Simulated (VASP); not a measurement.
# MnSe: crystal structure

MnSe in the trigonal space group R3̄m, a = 3.712 Å and c = 9.069 Å. This is the relaxed structure, by PBEsol in VASP.

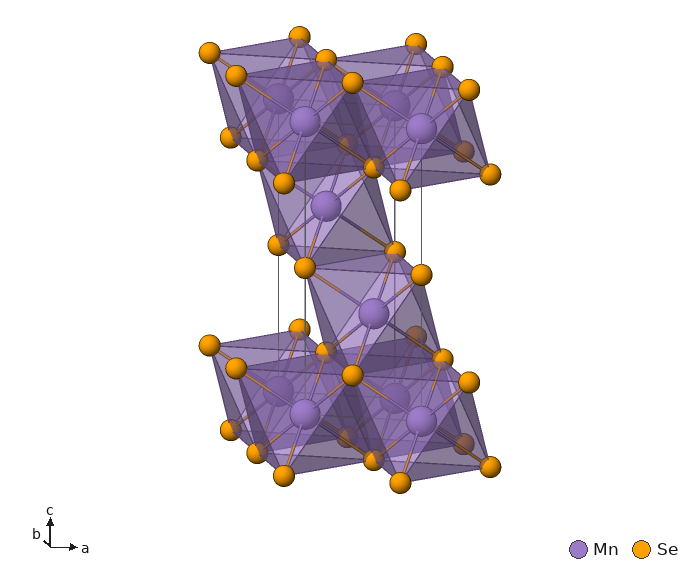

The Mn atoms sit inside the shaded polyhedra. The frame is the conventional cell. Atoms beyond the cell are drawn where they complete the neighbours of those inside.

Each Mn has six Se neighbours, 2.62 Å away, at the corners of a regular octahedron. The MnSe₆ octahedra share edges and corners with one another. Each Se is bound to six Mn. Taken together, the bonds run through the whole crystal in three dimensions.

With 3 formula units in a cell of 108.2 Å³ the density is 6.16 g/cm³.

Measured cost: 81 s on 4 MPI ranks of AMD EPYC 7R43 (Zen 3), shared host (VASP, cell relaxation, PBEsol, spin-polarised, MnSe, 4 atoms, k-mesh 8×8×8, cutoff 270 eV).
